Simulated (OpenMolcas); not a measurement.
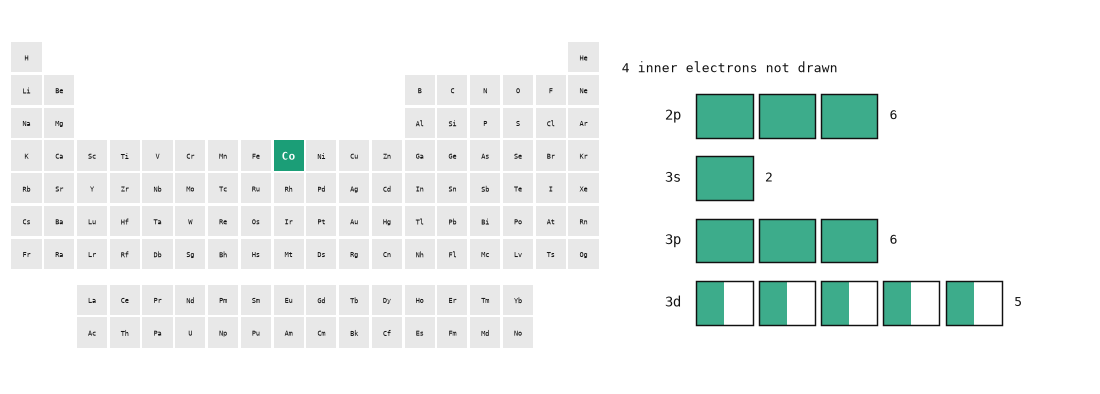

Left, the place of cobalt in the periodic table; right, the outer shells of the leading configuration of the lowest level: a box for each of the 2l + 1 orbitals, shaded by the share of the shell that is filled, with the electron count at the right.

Co⁴⁺: multiconfigurational calculation (part 1 of 2)

System: Co⁴⁺, among 4 point charges of −1.5 e at 1.95 Å, square (D4h), whose field is part of the energies.
Method: state-averaged CASSCF, active space 5 electrons in the shell 3d, basis ANO-RCC-VTZP, DKH2 scalar Hamiltonian, spin-orbit coupling by RASSI with atomic mean-field integrals (OpenMolcas).

**The input**
```
&GATEWAY
Coord
1

Co 0.0 0.0 0.0
Basis=ANO-RCC-VTZP
Group=XYZ
NoMove
AngMom=0.0 0.0 0.0
AMFI
XField
2 Angstrom 0
1.950000 0.000000 0.000000 -1.500000
0.000000 1.950000 0.000000 -1.500000
&SEWARD
&RASSCF
FileOrb=start.orb
Symmetry=1
Spin=6
nActEl=5 0 0
Inactive=3 6
Ras2=5 0
CIRoot=1 1 1
SDav=1
CIMx=300
Iter=120 100
PrWF=0.3
OrbListing=Nothing
MaxOrb=0
>>> COPY $Project.JobIph JOB001
&RASSCF
FileOrb=start.orb
Symmetry=1
Spin=4
nActEl=5 0 0
Inactive=3 6
Ras2=5 0
CIRoot=24 24 1
SDav=24
CIMx=300
Iter=120 100
PrWF=0.3
OrbListing=Nothing
MaxOrb=0
>>> COPY $Project.JobIph JOB002
&RASSCF
FileOrb=start.orb
Symmetry=1
Spin=2
nActEl=5 0 0
Inactive=3 6
Ras2=5 0
CIRoot=75 75 1
SDav=75
CIMx=300
Iter=120 100
PrWF=0.3
OrbListing=Nothing
MaxOrb=0
>>> COPY $Project.JobIph JOB003
&RASSI
NrOfJobIphs=3 1 24 75
1
1 2 3 4 5 6 7 8 9 10 11 12 13 14 15 16 17 18 19 20 21 22 23 24
1 2 3 4 5 6 7 8 9 10 11 12 13 14 15 16 17 18 19 20 21 22 23 24 25 26 27
28 29 30 31 32 33 34 35 36 37 38 39 40 41 42 43 44 45 46 47 48 49 50 51
52 53 54 55 56 57 58 59 60 61 62 63 64 65 66 67 68 69 70 71 72 73 74 75
IphNames
JOB001
JOB002
JOB003
EJob
SpinOrbit
DIPRint=1.0
SOCoupling=1000.0
Subsets=2
Property=9
'ANGMOM' 1 'ANGMOM' 2 'ANGMOM' 3 'MLTPL  1' 1 'MLTPL  1' 2 'MLTPL  1' 3
'AMFI' 1 'AMFI' 2 'AMFI' 3
SOProperty=3
'ANGMOM' 1 'ANGMOM' 2 'ANGMOM' 3
```

The file start.orb holds starting orbitals from an earlier step. A driver script formed the levels outside the program, from RASSI's spin-orbit matrix and the active-space energies, averaged over the components of each term or state.

Hardware: 1 thread of Intel Xeon (Sapphire Rapids), 10 GiB of memory available, shared host.

Launched with:
```bash
OMP_NUM_THREADS=1 MOLCAS_MEM=1689 MOLCAS_PROJECT=a pymolcas a.inp > a.log  # once for each step of the input, in one work folder
```

**The program's output (extracts)**
```
--- SEWARD ---
Basis set label: CO.ANO-RCC...6S5P3D2F1G.

      Electronic valence basis set:
      ------------------
      Associated Effective Charge  27.000000 au
      Associated Actual Charge     27.000000 au
      Nuclear Model: Point charge

      Shell  nPrim  nBasis  Cartesian Spherical Contaminant
         s      21       6        X
         p      15       5        X
         d      10       3                 X
         f       6       2                 X
         g       4       1                 X
                  Relativistic Douglas-Kroll-Hess integrals:
                    - DKH order of Hamiltonian: 2
                    - DKH order of Properties : 0
                  Atomic mean-field integrals
--- RASSCF ---
Wave function specifications:
      -----------------------------

      Number of closed shell electrons          18
      Number of electrons in active shells       5
      Max number of holes in RAS1 space          0
      Max nr of electrons in RAS3 space          0
      Number of inactive orbitals                9
      Number of active orbitals                  5
      Number of secondary orbitals              45
      Spin quantum number                      2.5
      State symmetry                             1
Orbital specifications:
      -----------------------

      Symmetry species                           1   2
                                                ag  au
      Frozen orbitals                            0   0
      Inactive orbitals                          3   6
      Active orbitals                            5   0
      RAS1 orbitals                              0   0
      RAS2 orbitals                              5   0
      RAS3 orbitals                              0   0
      Secondary orbitals                        22  23
      Deleted orbitals                           0   0
      Number of basis functions                 30  29
      Number of CSFs                             1
      Number of root(s) required                 1
      Iter CI   SX   CI       RASSCF       Energy    max ROT     max BLB   max BLB  Level Ln srch  Step   QN
          iter iter root      energy       change     param      element    value   shift minimum  type update
 Nr of preliminary CI iterations:   1
      Total energies have been shifted. Add                -1000.00 au
        1   1    9    1  -393.78017722    0.00E+00   2.25E-01*   5  11 2 -7.31E-01*  0.00   0.00    SX    NO
        2   1    9    1  -394.51730952   -7.37E-01* -2.86E-02    6  12 2  3.47E-01*  0.00   0.00    SX    NO
        3   1    9    1  -394.54984695   -3.25E-02* -2.68E-02    5  11 2 -7.44E-02*  0.00   0.00    SX    NO
        4   1    9    1  -394.55495056   -5.10E-03* -1.37E-02    6  12 2  5.27E-02*  0.00   0.00    SX    NO
        5   1    8    1  -394.55628551   -1.33E-03* -5.02E-03    4  10 2 -2.68E-02*  0.00   0.64    QN   YES
        6   1    6    1  -394.55687367   -5.88E-04*  1.74E-04    4  10 2 -5.66E-04*  0.00   1.03    QN   YES
        7   1    5    1  -394.55687429   -6.29E-07*  3.93E-05    6  19 1  5.08E-05   0.00   0.97    QN   YES
        8   1    4    1  -394.55687430   -6.73E-09   8.98E-06    6  19 1 -1.38E-05   0.00   0.78    QN   YES
      Convergence after  8 iterations
        9   1    4    1  -394.55687430   -6.84E-10   8.98E-06    6  12 2  8.89E-07   0.00   0.78    QN   YES
      Natural orbitals and occupation numbers for root  1
      sym 1:   1.000000   1.000000   1.000000   1.000000   1.000000
::    RASSCF root number  1 Total energy:  -1394.55687430
--- RASSCF ---
Wave function specifications:
      -----------------------------

      Number of closed shell electrons          18
      Number of electrons in active shells       5
      Max number of holes in RAS1 space          0
      Max nr of electrons in RAS3 space          0
      Number of inactive orbitals                9
      Number of active orbitals                  5
      Number of secondary orbitals              45
      Spin quantum number                      1.5
      State symmetry                             1
Orbital specifications:
      -----------------------

      Symmetry species                           1   2
                                                ag  au
      Frozen orbitals                            0   0
      Inactive orbitals                          3   6
      Active orbitals                            5   0
      RAS1 orbitals                              0   0
      RAS2 orbitals                              5   0
      RAS3 orbitals                              0   0
      Secondary orbitals                        22  23
      Deleted orbitals                           0   0
      Number of basis functions                 30  29
      Number of CSFs                            24
      Number of root(s) required                24
      Iter CI   SX   CI       RASSCF       Energy    max ROT     max BLB   max BLB  Level Ln srch  Step   QN
          iter iter root      energy       change     param      element    value   shift minimum  type update
 Nr of preliminary CI iterations:   1
      Total energies have been shifted. Add                -1000.00 au
        1   1    8    0  -394.31038119    0.00E+00   1.36E-02    8  16 1 -2.61E-02*  0.00   0.00    SX    NO
        2   1    8    0  -394.31161890   -1.24E-03* -5.10E-03    5  10 2 -2.25E-02*  0.00   0.00    SX    NO
        3   1    8    0  -394.31181616   -1.97E-04* -3.09E-03    5  10 2  9.81E-03*  0.00   0.00    SX    NO
        4   1    7    0  -394.31187296   -5.68E-05* -1.68E-03    6  11 2 -5.70E-03*  0.00   0.00    SX    NO
        5   1    7    0  -394.31189029   -1.73E-05* -5.97E-04    5  10 2  3.11E-03*  0.00   0.64    QN   YES
        6   1    4    0  -394.31189782   -7.53E-06* -1.22E-06    6  11 2  5.22E-06   0.00   1.00    QN   YES
        7   1    3    0  -394.31189782   -3.27E-11  -2.58E-07    6  19 1 -2.90E-07   0.00   0.98    QN   YES
      Convergence after  7 iterations
        8   1    3    0  -394.31189782    6.82E-13  -2.58E-07    6  19 1  7.79E-08   0.00   0.98    QN   YES
      Natural orbitals and occupation numbers for root  1
      sym 1:   0.929784   1.321372   0.678358   1.070202   1.000284
      Natural orbitals and occupation numbers for root  2
      sym 1:   0.929784   1.070202   1.000284   1.321372   0.678358
      Natural orbitals and occupation numbers for root  3
      sym 1:   1.000000   1.000000   1.261462   1.000000   0.738538
::    RASSCF root number  1 Total energy:  -1394.36832018
::    RASSCF root number  2 Total energy:  -1394.36832018
::    RASSCF root number  3 Total energy:  -1394.36790887
::    RASSCF root number  4 Total energy:  -1394.36655887
::    RASSCF root number  5 Total energy:  -1394.36528903
::    RASSCF root number  6 Total energy:  -1394.36528903
::    RASSCF root number  7 Total energy:  -1394.36438428
::    RASSCF root number  8 Total energy:  -1394.36359349
::    RASSCF root number  9 Total energy:  -1394.36195079
::    RASSCF root number 10 Total energy:  -1394.34381156
::    RASSCF root number 11 Total energy:  -1394.34381156
::    RASSCF root number 12 Total energy:  -1394.33073065
::    RASSCF root number 13 Total energy:  -1394.32458598
::    RASSCF root number 14 Total energy:  -1394.32288035
::    RASSCF root number 15 Total energy:  -1394.31495142
::    RASSCF root number 16 Total energy:  -1394.30909892
::    RASSCF root number 17 Total energy:  -1394.30909892
::    RASSCF root number 18 Total energy:  -1394.23384173
::    RASSCF root number 19 Total energy:  -1394.23039548
::    RASSCF root number 20 Total energy:  -1394.23039548
::    RASSCF root number 21 Total energy:  -1394.22671417
::    RASSCF root number 22 Total energy:  -1394.22614151
::    RASSCF root number 23 Total energy:  -1394.22614151
::    RASSCF root number 24 Total energy:  -1394.22133381
--- RASSCF ---
Wave function specifications:
      -----------------------------

      Number of closed shell electrons          18
      Number of electrons in active shells       5
      Max number of holes in RAS1 space          0
      Max nr of electrons in RAS3 space          0
      Number of inactive orbitals                9
      Number of active orbitals                  5
      Number of secondary orbitals              45
      Spin quantum number                      0.5
      State symmetry                             1
Orbital specifications:
      -----------------------

      Symmetry species                           1   2
                                                ag  au
      Frozen orbitals                            0   0
      Inactive orbitals                          3   6
      Active orbitals                            5   0
      RAS1 orbitals                              0   0
      RAS2 orbitals                              5   0
      RAS3 orbitals                              0   0
      Secondary orbitals                        22  23
      Deleted orbitals                           0   0
      Number of basis functions                 30  29
      Number of CSFs                            75
      Number of root(s) required                75
      Iter CI   SX   CI       RASSCF       Energy    max ROT     max BLB   max BLB  Level Ln srch  Step   QN
          iter iter root      energy       change     param      element    value   shift minimum  type update
 Nr of preliminary CI iterations:   1
      Total energies have been shifted. Add                -1000.00 au
        1   1    7    0  -394.16582453    0.00E+00  -6.02E-03    8  16 1 -1.29E-02*  0.00   0.00    SX    NO
        2   1    8    0  -394.16627321   -4.49E-04* -2.22E-03    5  10 2 -1.36E-02*  0.00   0.00    SX    NO
        3   1    7    0  -394.16634438   -7.12E-05* -1.35E-03    5  10 2  5.92E-03*  0.00   0.00    SX    NO
        4   1    7    0  -394.16636503   -2.07E-05* -7.30E-04    6  11 2 -3.46E-03*  0.00   0.00    SX    NO
        5   1    7    0  -394.16637134   -6.31E-06* -2.60E-04    5  10 2  1.89E-03*  0.00   0.64    QN   YES
        6   1    3    0  -394.16637410   -2.76E-06*  4.45E-07    4  15 2 -1.39E-06   0.00   1.00    QN   YES
        7   1    2    0  -394.16637410   -5.46E-12  -2.70E-08    4  12 2 -1.56E-07   0.00   1.03    QN   YES
      Convergence after  7 iterations
        8   1    2    0  -394.16637410    9.09E-13  -2.70E-08    4  15 2 -4.37E-08   0.00   1.03    QN   YES
      Natural orbitals and occupation numbers for root  1
      sym 1:   1.205689   1.205689   0.671874   1.051359   0.865390
      Natural orbitals and occupation numbers for root  2
      sym 1:   1.243837   1.050262   0.972337   1.053306   0.680258
      Natural orbitals and occupation numbers for root  3
      sym 1:   1.243837   1.053306   0.680258   0.972337   1.050262
::    RASSCF root number  1 Total energy:  -1394.28508068
::    RASSCF root number  2 Total energy:  -1394.28479180
::    RASSCF root number  3 Total energy:  -1394.28479180
::    RASSCF root number  4 Total energy:  -1394.28418296
::    RASSCF root number  5 Total energy:  -1394.28383184
::    RASSCF root number  6 Total energy:  -1394.28359355
::    RASSCF root number  7 Total energy:  -1394.28359355
::    RASSCF root number  8 Total energy:  -1394.28357236
::    RASSCF root number  9 Total energy:  -1394.28293803
::    RASSCF root number 10 Total energy:  -1394.28227075
::    RASSCF root number 11 Total energy:  -1394.28227075
::    RASSCF root number 12 Total energy:  -1394.28187593
::    RASSCF root number 13 Total energy:  -1394.28185286
::    RASSCF root number 14 Total energy:  -1394.25405330
::    RASSCF root number 15 Total energy:  -1394.24952680
::    RASSCF root number 16 Total energy:  -1394.24952680
::    RASSCF root number 17 Total energy:  -1394.24824159
::    RASSCF root number 18 Total energy:  -1394.24674516
::    RASSCF root number 19 Total energy:  -1394.24364785
::    RASSCF root number 20 Total energy:  -1394.24327709
::    RASSCF root number 21 Total energy:  -1394.24327709
::    RASSCF root number 22 Total energy:  -1394.23992438
::    RASSCF root number 23 Total energy:  -1394.23992438
::    RASSCF root number 24 Total energy:  -1394.23557786
::    RASSCF root number 25 Total energy:  -1394.23274632
::    RASSCF root number 26 Total energy:  -1394.23228173
::    RASSCF root number 27 Total energy:  -1394.23199422
::    RASSCF root number 28 Total energy:  -1394.23161985
::    RASSCF root number 29 Total energy:  -1394.23161985
::    RASSCF root number 30 Total energy:  -1394.23060373
```

(Continued in part 2.) Outcome of the run: converged.

Run time: the OpenMolcas run behind this took 39 s (wall time) on one thread of Intel Xeon Platinum 8488C (Sapphire Rapids). The machine was shared with other jobs.
